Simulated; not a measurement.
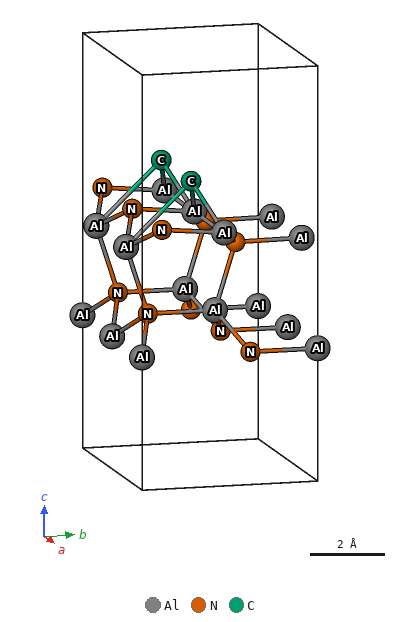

**Figure 1.** The input geometry (ball-and-stick view of the 2 × 1 repeat of the cell, with the vacuum cut short, seen slightly off an axis). An atom can appear more than once, as a periodic image.

**Geometry relaxation of Al₄CN₄ (part 1 of 3)**

The run: geometry relaxation of Al₄CN₄ (slab, 9 atoms in the cell). Method and program: DFT LDA, scalar-relativistic, plane waves, PAW, PAW set soft_1, spin-polarised.

The structure derives from an entry of the Crystallography Open Database. The input holds or restrains some coordinates. Forces given for the steps count only the free coordinates. Figures and captions count atoms from 1; the log counts them from 0 in places.

**What the program printed**
```
Warning: [file] the record states the generating functional pbe (its physics header spells it `PBE`), which answers neither for hamiltonian.xc's functional nor for the lda family's — results may be inconsistent (PPs are generated against a specific XC)
Warning: [file] the record states the generating functional pbe (its physics header spells it `PBE`), which answers neither for hamiltonian.xc's functional nor for the lda family's — results may be inconsistent (PPs are generated against a specific XC)
Warning: [file] the record states the generating functional pbe (its physics header spells it `PBE`), which answers neither for hamiltonian.xc's functional nor for the lda family's — results may be inconsistent (PPs are generated against a specific XC)
Engine: dft, x86_64-unknown-linux-gnu
Pseudopotentials: kind: paw
Pseudopotential: Al, paw, valence charge 3, recommended cutoff 420 eV (normal), [file]
Pseudopotential: N, paw, valence charge 5, recommended cutoff 420 eV (normal), [file]
Pseudopotential: C, paw, valence charge 4, recommended cutoff 420 eV (normal), [file]
Functional definition: SPW92
  exchange = slater_x
  correlation = pw_c
Crystal: 9 atoms, lattice volume = 290.139 Å³
Basis set: ecut = 420 eV, 5657 PW (Γ)
Bands: 28, of which v1, the nominal top of the filled ones, is band 18 counted from 1 (17 counted from 0)
Symmetry: 2 space group operations
k-points: 20 of 54 (time reversal used)
Non-local potential: Al, projectors of the file, l = 0: 2, l = 1: 2, l = 2: 1
Non-local potential: N, projectors of the file, l = 0: 2, l = 1: 2, l = 2: 1
Non-local potential: C, projectors of the file, l = 0: 2, l = 1: 2, l = 2: 1
PAW form: soft (Blöchl's): semilocal exchange-correlation on the pseudo side does not see the compensation charge
PAW frozen core: Al, regenerated for the run's functional, and the local potential with it (the file was generated under x = pbe(κ = 0.804, μ = 0.2195149727645171), c = pbe(β = 0.06672455060314922))
PAW frozen core: N, regenerated for the run's functional, and the local potential with it (the file was generated under x = pbe(κ = 0.804, μ = 0.2195149727645171), c = pbe(β = 0.06672455060314922))
PAW frozen core: C, regenerated for the run's functional, and the local potential with it (the file was generated under x = pbe(κ = 0.804, μ = 0.2195149727645171), c = pbe(β = 0.06672455060314922))
PAW one-centre angular grid: Al, 110 points (default); XC on 64 Gauss nodes
PAW one-centre angular grid: N, 110 points (default); XC on 64 Gauss nodes
PAW one-centre angular grid: C, 110 points (default); XC on 64 Gauss nodes
Initial density: superposition of atomic densities (neutral atoms: chi_scale 0, normalization atom)
Starting moments: Σ|m| = 2 μB on 1 of 9 sites
Initial wavefunctions: pseudopotential atomic-orbital guess
Functional: x = slater, c = lda
SCF iter   1: F=—  HF=-3801.366301 eV  |F-HF|=—  |Δ(HF+E_count)|=         —  Δρ=5.24e-2 (↑5.24e-2 ↓4.97e-2)  dr2=4.06e1  dr2_m=2.41e-1  M=1.222 μB ∫|m|=1.253 μB  β_m=0.30  ethr=3.10e-3  p=0.000 e·Å  D=8.77e-7 V/Å  ΔV_dip=-0.00 eV  dr2_dipole=9.02e-3  V_vac-E_F(+/−)=8.70/8.70 eV  ⟨swp⟩=8.7  Hψ=7235  notcnv=0  defer=21
efield: sawtooth ramp at fractional position 0.8088 (placed from the atoms, in the widest stretch of the axis that holds none; the zero of the levels goes with the place), width 0.0400; the density the first Hamiltonian is built on has a dipole p = 0.000 e·Å; the dipole correction subtracts the counter field D = 8.77e-7 V/Å, which shifts the + side's vacuum level by -0.00 eV against the − side's; the planar-averaged density in the ramp window peaks in size at 2.0e-6 e/Å³
preconditioner: auto → LDOS  [metal: Δε(μ)=0.018 eV  Ē_g=13.172 eV  σ=0.050 eV  W_gap=0.20  n_scr=28 (ndim 8)  ℏωp=13.1 eV  f_vac=0.570  D(μ)=6.95/eV (n_scr^D=36)]
spin=Collinear: LDOS preconditioning applied to the charge; magnetization (m = ρ↑ − ρ↓) channel mixes plain (no charge-response kernel on spin).
SCF iter   2: F=—  HF=-3792.825074 eV  |F-HF|=—  |Δ(HF+E_count)|=    8.54e0  Δρ=3.29e-2 (↑3.29e-2 ↓2.63e-2)  dr2=1.74e1  dr2_m=2.94e-1  M=0.878 μB ∫|m|=0.983 μB  β_m=0.30  ethr=3.10e-3  p=-0.375 e·Å  D=-2.34e-1 V/Å  ΔV_dip=4.44 eV  dr2_dipole=3.11e0  V_vac-E_F(+/−)=8.44/4.00 eV  ⟨swp⟩=4.2  Hψ=2926  notcnv=0  defer=208  κ⁻¹=1.0e0(r=1)
SCF iter   3: F=—  HF=-3790.580537 eV  |F-HF|=—  |Δ(HF+E_count)|=    2.24e0  Δρ=1.72e-2 (↑1.72e-2 ↓1.51e-2)  dr2=4.19e0  dr2_m=7.04e-2  M=1.107 μB ∫|m|=1.152 μB  β_m=0.30  ethr=3.10e-3  p=-0.227 e·Å  D=-1.42e-1 V/Å  ΔV_dip=2.70 eV  dr2_dipole=2.81e-2  V_vac-E_F(+/−)=7.22/4.53 eV  ⟨swp⟩=2.9  Hψ=2028  notcnv=0  defer=196  κ⁻¹=2.9e-1(r=2)
SCF iter   4: F=—  HF=-3789.732174 eV  |F-HF|=—  |Δ(HF+E_count)|=   8.48e-1  Δρ=1.23e-2 (↑1.23e-2 ↓7.88e-3)  dr2=2.70e0  dr2_m=1.00e-1  M=0.854 μB ∫|m|=0.975 μB  β_m=0.30  ethr=3.10e-3  p=-0.259 e·Å  D=-1.61e-1 V/Å  ΔV_dip=3.07 eV  dr2_dipole=1.02e0  V_vac-E_F(+/−)=6.57/3.50 eV  ⟨swp⟩=3.5  Hψ=2397  notcnv=0  defer=168  κ⁻¹=3.2e-2(r=3)
SCF iter   5: F=—  HF=-3789.631345 eV  |F-HF|=—  |Δ(HF+E_count)|=   1.01e-1  Δρ=7.60e-3 (↑7.42e-3 ↓7.60e-3)  dr2=4.89e-1  dr2_m=6.43e-2  M=0.759 μB ∫|m|=0.854 μB  β_m=0.30  ethr=3.10e-3  p=-0.158 e·Å  D=-9.83e-2 V/Å  ΔV_dip=1.87 eV  dr2_dipole=5.58e-3  V_vac-E_F(+/−)=6.05/4.18 eV  ⟨swp⟩=3.3  Hψ=1559  notcnv=0  defer=170  κ⁻¹=3.1e-3(r=4)
SCF iter   6: F=—  HF=-3789.565465 eV  |F-HF|=—  |Δ(HF+E_count)|=   6.59e-2  Δρ=5.12e-3 (↑5.12e-3 ↓4.84e-3)  dr2=3.76e-2  dr2_m=5.89e-2  M=0.646 μB ∫|m|=0.736 μB  β_m=0.30  ethr=1.36e-3  p=-0.158 e·Å  D=-9.86e-2 V/Å  ΔV_dip=1.87 eV  dr2_dipole=5.27e-4  V_vac-E_F(+/−)=5.68/3.80 eV  ⟨swp⟩=2.7  Hψ=1803  notcnv=0  defer=176  κ⁻¹=4.4e-4(r=5)
SCF iter   7: F=—  HF=-3789.588803 eV  |F-HF|=—  |Δ(HF+E_count)|=   2.33e-2  Δρ=4.16e-3 (↑4.16e-3 ↓3.86e-3)  dr2=1.44e-2  dr2_m=4.01e-2  M=0.616 μB ∫|m|=0.688 μB  β_m=0.30  ethr=1.04e-4  p=-0.150 e·Å  D=-9.38e-2 V/Å  ΔV_dip=1.78 eV  dr2_dipole=2.07e-8  V_vac-E_F(+/−)=5.59/3.81 eV  ⟨swp⟩=2.6  Hψ=1939  notcnv=0  defer=178  κ⁻¹=8.1e-5(r=6)
SCF iter   8: F=—  HF=-3789.605935 eV  |F-HF|=—  |Δ(HF+E_count)|=   1.71e-2  Δρ=3.59e-3 (↑3.59e-3 ↓3.15e-3)  dr2=6.52e-3  dr2_m=2.94e-2  M=0.575 μB ∫|m|=0.638 μB  β_m=0.30  ethr=4.00e-5  p=-0.151 e·Å  D=-9.40e-2 V/Å  ΔV_dip=1.79 eV  dr2_dipole=1.18e-3  V_vac-E_F(+/−)=5.50/3.71 eV  ⟨swp⟩=3.0  Hψ=1861  notcnv=0  defer=178  κ⁻¹=1.4e-5(r=7)
SCF iter   9: F=—  HF=-3789.618115 eV  |F-HF|=—  |Δ(HF+E_count)|=   1.22e-2  Δρ=3.06e-3 (↑3.06e-3 ↓2.62e-3)  dr2=4.87e-3  dr2_m=2.11e-2  M=0.538 μB ∫|m|=0.595 μB  β_m=0.30  ethr=1.81e-5  p=-0.148 e·Å  D=-9.22e-2 V/Å  ΔV_dip=1.75 eV  dr2_dipole=1.11e-3  V_vac-E_F(+/−)=5.48/3.73 eV  ⟨swp⟩=2.6  Hψ=1637  notcnv=0  defer=178  κ⁻¹=1.0e-5(r=8)
SCF iter  10: F=—  HF=-3789.627021 eV  |F-HF|=—  |Δ(HF+E_count)|=   8.91e-3  Δρ=2.79e-3 (↑2.79e-3 ↓2.34e-3)  dr2=5.65e-3  dr2_m=1.73e-2  M=0.487 μB ∫|m|=0.543 μB  β_m=1.00  ethr=1.35e-5  p=-0.146 e·Å  D=-9.11e-2 V/Å  ΔV_dip=1.73 eV  dr2_dipole=1.50e-3  V_vac-E_F(+/−)=5.45/3.72 eV  ⟨swp⟩=1.9  Hψ=1163  notcnv=0  defer=178
Mixer restart at iter 10: flushing history
spin-set hold released at iteration 10 (site moments contracting): the magnetisation degrees of freedom join the quasi-Newton model from the next iteration; the mixer history was flushed
SCF iter  11: F=—  HF=-3789.652771 eV  |F-HF|=—  |Δ(HF+E_count)|=   2.57e-2  Δρ=3.49e-3 (↑3.49e-3 ↓2.76e-3)  dr2=1.61e-2  dr2_m=2.28e-2  M=0.207 μB ∫|m|=0.292 μB  β_m=0.65  ethr=1.35e-5  p=-0.146 e·Å  D=-9.10e-2 V/Å  ΔV_dip=1.73 eV  dr2_dipole=1.45e-3  V_vac-E_F(+/−)=5.45/3.72 eV  ⟨swp⟩=2.4  Hψ=1728  notcnv=0  defer=170
density mixer auto → msr1: a metal under ldos (density of states about μ 0.98 of a free-electron gas's, 28 screened modes)
SCF iter  12: F=—  HF=-3789.666042 eV  |F-HF|=—  |Δ(HF+E_count)|=   1.33e-2  Δρ=2.97e-3 (↑2.97e-3 ↓2.70e-3)  dr2=7.13e-3  dr2_m=1.98e-2  M=0.118 μB ∫|m|=0.208 μB  β_m=0.82  ethr=1.35e-5  p=-0.144 e·Å  D=-9.00e-2 V/Å  ΔV_dip=1.71 eV  dr2_dipole=7.52e-5  V_vac-E_F(+/−)=5.47/3.76 eV  ⟨swp⟩=2.0  Hψ=1869  notcnv=0  defer=170
SCF iter  13: F=—  HF=-3789.678335 eV  |F-HF|=—  |Δ(HF+E_count)|=   1.23e-2  Δρ=2.36e-3 (↑2.36e-3 ↓2.07e-3)  dr2=4.65e-3  dr2_m=1.20e-2  M=0.064 μB ∫|m|=0.143 μB  β_m=0.26  ethr=1.35e-5  p=-0.147 e·Å  D=-9.14e-2 V/Å  ΔV_dip=1.74 eV  dr2_dipole=3.22e-6  V_vac-E_F(+/−)=5.49/3.76 eV  ⟨swp⟩=2.0  Hψ=1710  notcnv=0  defer=170
SCF iter  14: F=—  HF=-3789.685988 eV  |F-HF|=—  |Δ(HF+E_count)|=   7.65e-3  Δρ=1.43e-3 (↑1.43e-3 ↓1.30e-3)  dr2=2.94e-4  dr2_m=4.92e-3  M=0.030 μB ∫|m|=0.087 μB  β_m=0.45  ethr=1.29e-5  p=-0.149 e·Å  D=-9.29e-2 V/Å  ΔV_dip=1.76 eV  dr2_dipole=5.51e-5  V_vac-E_F(+/−)=5.51/3.74 eV  ⟨swp⟩=2.1  Hψ=1715  notcnv=0  defer=170
SCF iter  15: F=—  HF=-3789.686516 eV  |F-HF|=—  |Δ(HF+E_count)|=   5.27e-4  Δρ=2.07e-3 (↑1.84e-3 ↓2.07e-3)  dr2=2.48e-2  dr2_m=5.62e-3  M=-0.081 μB ∫|m|=0.111 μB  β_m=0.68  ethr=8.17e-7  p=-0.151 e·Å  D=-9.41e-2 V/Å  ΔV_dip=1.79 eV  dr2_dipole=3.43e-3  V_vac-E_F(+/−)=5.47/3.69 eV  ⟨swp⟩=4.2  Hψ=3146  notcnv=0  defer=164
SCF iter  16: F=—  HF=-3789.679446 eV  |F-HF|=—  |Δ(HF+E_count)|=   7.07e-3  Δρ=2.42e-3 (↑2.15e-3 ↓2.42e-3)  dr2=2.54e-2  dr2_m=8.58e-3  M=-0.136 μB ∫|m|=0.173 μB  β_m=0.84  ethr=8.17e-7  p=-0.149 e·Å  D=-9.29e-2 V/Å  ΔV_dip=1.77 eV  dr2_dipole=2.53e-3  V_vac-E_F(+/−)=5.46/3.69 eV  ⟨swp⟩=3.1  Hψ=2397  notcnv=0  defer=158
SCF iter  17: F=—  HF=-3789.682428 eV  |F-HF|=—  |Δ(HF+E_count)|=   2.98e-3  Δρ=1.84e-3 (↑1.84e-3 ↓1.80e-3)  dr2=4.09e-3  dr2_m=7.83e-3  M=-0.069 μB ∫|m|=0.111 μB  β_m=0.61  ethr=8.17e-7  p=-0.148 e·Å  D=-9.22e-2 V/Å  ΔV_dip=1.75 eV  dr2_dipole=1.53e-4  V_vac-E_F(+/−)=5.48/3.73 eV  ⟨swp⟩=3.1  Hψ=1960  notcnv=0  defer=158
SCF iter  18: F=—  HF=-3789.690816 eV  |F-HF|=—  |Δ(HF+E_count)|=   8.39e-3  Δρ=8.09e-4 (↑8.09e-4 ↓6.73e-4)  dr2=7.11e-4  dr2_m=1.42e-3  M=-0.010 μB ∫|m|=0.030 μB  β_m=0.96  ethr=8.17e-7  p=-0.148 e·Å  D=-9.22e-2 V/Å  ΔV_dip=1.75 eV  dr2_dipole=2.40e-4  V_vac-E_F(+/−)=5.51/3.76 eV  ⟨swp⟩=3.0  Hψ=2379  notcnv=0  defer=158
SCF iter  19: F=—  HF=-3789.691948 eV  |F-HF|=—  |Δ(HF+E_count)|=   1.13e-3  Δρ=3.73e-4 (↑3.31e-4 ↓3.73e-4)  dr2=3.02e-4  dr2_m=2.97e-4  M=0.004 μB ∫|m|=0.018 μB  β_m=0.82  ethr=8.17e-7  p=-0.149 e·Å  D=-9.29e-2 V/Å  ΔV_dip=1.77 eV  dr2_dipole=6.33e-5  V_vac-E_F(+/−)=5.51/3.75 eV  ⟨swp⟩=3.1  Hψ=2066  notcnv=0  defer=158
SCF iter  20: F=—  HF=-3789.692243 eV  |F-HF|=—  |Δ(HF+E_count)|=   2.95e-4  Δρ=1.40e-4 (↑1.40e-4 ↓1.03e-4)  dr2=3.07e-4  dr2_m=1.61e-5  M=-0.001 μB ∫|m|=0.003 μB  β_m=0.68  ethr=8.17e-7  p=-0.149 e·Å  D=-9.30e-2 V/Å  ΔV_dip=1.77 eV  dr2_dipole=8.83e-5  V_vac-E_F(+/−)=5.51/3.75 eV  ⟨swp⟩=2.0  Hψ=1676  notcnv=0  defer=158
SCF iter  21: F=—  HF=-3789.692225 eV  |F-HF|=—  |Δ(HF+E_count)|=   1.75e-5  Δρ=4.33e-5 (↑4.33e-5 ↓1.75e-5)  dr2=4.19e-5  dr2_m=1.19e-6  M=-0.000 μB ∫|m|=0.001 μB  β_m=0.70  ethr=8.17e-7  p=-0.150 e·Å  D=-9.33e-2 V/Å  ΔV_dip=1.77 eV  dr2_dipole=1.62e-5  V_vac-E_F(+/−)=5.51/3.74 eV  ⟨swp⟩=1.6  Hψ=1060  notcnv=0  defer=158
SCF iter  22: F=—  HF=-3789.692222 eV  |F-HF|=—  |Δ(HF+E_count)|=   3.35e-6  Δρ=1.59e-5 (↑1.59e-5 ↓1.40e-5)  dr2=4.57e-6  dr2_m=2.46e-7  M=-0.000 μB ∫|m|=0.000 μB  β_m=0.80  ethr=4.34e-8  p=-0.150 e·Å  D=-9.35e-2 V/Å  ΔV_dip=1.78 eV  dr2_dipole=1.56e-6  V_vac-E_F(+/−)=5.51/3.74 eV  ⟨swp⟩=25.8  Hψ=13475  notcnv=0
SCF iter  23: F=—  HF=-3789.692223 eV  |F-HF|=—  |Δ(HF+E_count)|=   1.39e-6  Δρ=9.44e-6 (↑9.44e-6 ↓8.59e-6)  dr2=1.11e-6  dr2_m=8.85e-8  M=-0.000 μB ∫|m|=0.000 μB  β_m=0.71  ethr=1.27e-8  p=-0.150 e·Å  D=-9.36e-2 V/Å  ΔV_dip=1.78 eV  dr2_dipole=1.52e-7  V_vac-E_F(+/−)=5.51/3.74 eV  ⟨swp⟩=15.5  Hψ=9443  notcnv=0
SCF iter  24: F=—  HF=-3789.692223 eV  |F-HF|=—  |Δ(HF+E_count)|=   1.94e-7  Δρ=5.18e-6 (↑5.18e-6 ↓4.54e-6)  dr2=4.78e-7  dr2_m=3.60e-8  M=-0.000 μB ∫|m|=0.000 μB  β_m=0.73  ethr=3.08e-9  p=-0.150 e·Å  D=-9.36e-2 V/Å  ΔV_dip=1.78 eV  dr2_dipole=1.71e-7  V_vac-E_F(+/−)=5.51/3.74 eV  ⟨swp⟩=13.5  Hψ=8688  notcnv=0
SCF iter  25: F=—  HF=-3789.692223 eV  |F-HF|=—  |Δ(HF+E_count)|=   4.49e-9  Δρ=4.01e-6 (↑4.01e-6 ↓3.54e-6)  dr2=9.36e-8  dr2_m=2.98e-8  M=-0.000 μB ∫|m|=0.000 μB  β_m=0.83  ethr=1.33e-9  p=-0.150 e·Å  D=-9.36e-2 V/Å  ΔV_dip=1.78 eV  dr2_dipole=2.54e-8  V_vac-E_F(+/−)=5.51/3.74 eV  ⟨swp⟩=10.8  Hψ=7563  notcnv=0
SCF iter  26: F=-3789.692224 eV  HF=-3789.692224 eV  |F-HF|=1.46e-8  |Δ(HF+E_count)|=   2.69e-8  Δρ=1.30e-6 (↑1.30e-6 ↓1.22e-6)  dr2=1.75e-8  dr2_m=2.40e-9  M=-0.000 μB ∫|m|=0.000 μB  ethr=2.60e-10  p=-0.150 e·Å  D=-9.36e-2 V/Å  ΔV_dip=1.78 eV  dr2_dipole=2.76e-9  V_vac-E_F(+/−)=5.51/3.74 eV  ⟨swp⟩=10.4  Hψ=7653  notcnv=0
WARN: the starting moments were not kept: the SCF closed with an absolute magnetisation of 1.2e-4 μB, where they sum to 2 μB in size (1 site). That is at most 0.1 of that sum. Measured as dr2_m measures the in/out step, that magnetisation stands 4.1e-9 eV from none, at or under the dr2_threshold of 1.6e-5 eV: it is no larger than a step whose dr2_m would equal this threshold. The system may hold no moment; this SCF shows only that its start led to no more than that. To try another start: raise the starting moments (crystal.atoms[].spin, magnetization.per_species, magnetization.initial_magnetization, or on a non-collinear deck that types none of these the spinor_matrix: blocks that start its atoms; where the total moment is fixed, keep their sum and leave initial_magnetization as it is; typed ones take the place of any that the run laid by itself, positive ones on a crystal's lanthanoids without a Hubbard term where scf.initial_density.shell_occupations: [] is typed) or, if the notice of its spin-set hold's release reads "site moments contracting" or "site moments show no strong build", lengthen the hold (scf.mixing.spin_hold: { on: { confirm: 4 } }). Each may lead to a state that holds a moment. A second SCF, from the converged charge density, with the starting moments and any scf.initial_density.shell_occupations laid on it anew, would have followed, and was not run: the deck does not ask for one (magnetization.retry_lost_moments is false, the default). To let it run, set magnetization.retry_lost_moments: true and run the deck again, where that key's refused combinations let it; where memory then withholds it, that run's warning says so.
SCF 1 converged in 26 iterations: F = -3789.692224 eV  dr2 = 1.75e-8
  greatest PAW one-centre occupation: 0.804 electrons in one spin orbital (limit 2), on the N atom at site 7 (counted from 0), in its partial waves of l = 0
```

Timing: the LDA relaxation behind this (9 atoms in its input) took 3.9 min on 2 threads of Intel Xeon Platinum 8259CL (Skylake/Cascade Lake), with a peak memory of 0.74 GiB. Command: `dft run input.yaml --threads 2 --pin off --max-ram 6144MiB --backend cpu --events-out ev --progress --plain --runs-dir out`. The host was shared, and the program was a development build.
